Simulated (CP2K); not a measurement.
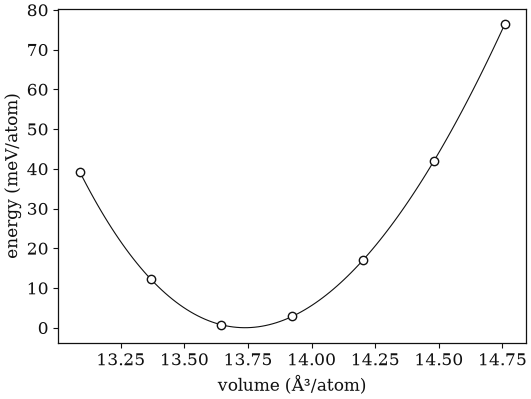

Plotted: energy against volume for IrRu, space group P-6m2 (No. 187).

Structure:
```
CELL_PARAMETERS angstrom
2.72491 0.00000 0.00000
-1.36246 2.35984 0.00000
0.00000 0.00000 4.33070
ATOMIC_POSITIONS crystal
Ir 0.00000 0.00000 0.50000
Ru 0.66667 0.33333 0.00000
```

Computed with CP2K 2026.2: DFT in Gaussian orbitals with a plane-wave density, no spin polarisation; energies at scaled volumes of the given cell, shape and fractions fixed, counted from the fit's minimum, third-order Birch-Murnaghan fit. Level: PBEsol.

k mesh 11×11×6; occupations Fermi–Dirac; smearing width 0.05 eV; potentials GTH PBE with UZH TZVP basis; density cutoff 6123 eV; program settings ngrids 4, basis sets Ir TZVP-MOLOPT-PBE-GTH-q17, basis sets Ru TZVP-MOLOPT-PBE-GTH-q16, cutoff ry 450 Ry, rel cutoff ry 60 Ry.

This calculation gives: equilibrium volume 13.74 Å³/atom and bulk modulus 372 GPa.

Now the level changes from PBEsol to PBE. Predict the effect.

The equilibrium volume rises from 13.74 to 14.15 Å³/atom (+3.0 %) and the bulk modulus falls from 372 to 334 GPa (−10 %).

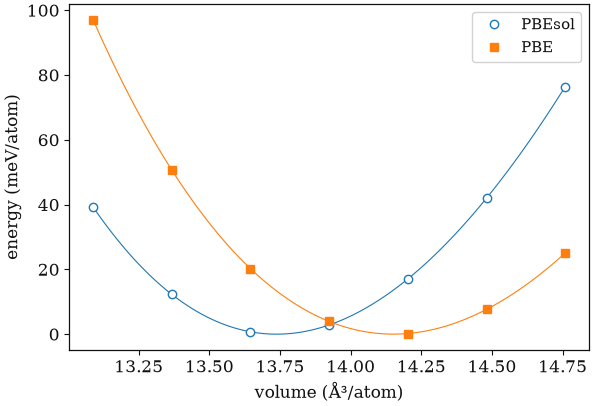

The two results together.

For both, limits of the calculation: shape and atomic fractions are frozen while scaling, which makes layered, chain and framework solids too stiff.

V0 and the bulk modulus come from third-order Birch–Murnaghan fits.

Wall-clock times with 2 atoms in the input: PBE equation of state, 17 min on one thread of Intel Xeon 6975P-C (Granite Rapids); PBEsol equation of state, 18 min on one thread of Arm Neoverse V2. This isn't a like-for-like benchmark. The hosts were shared with other jobs.
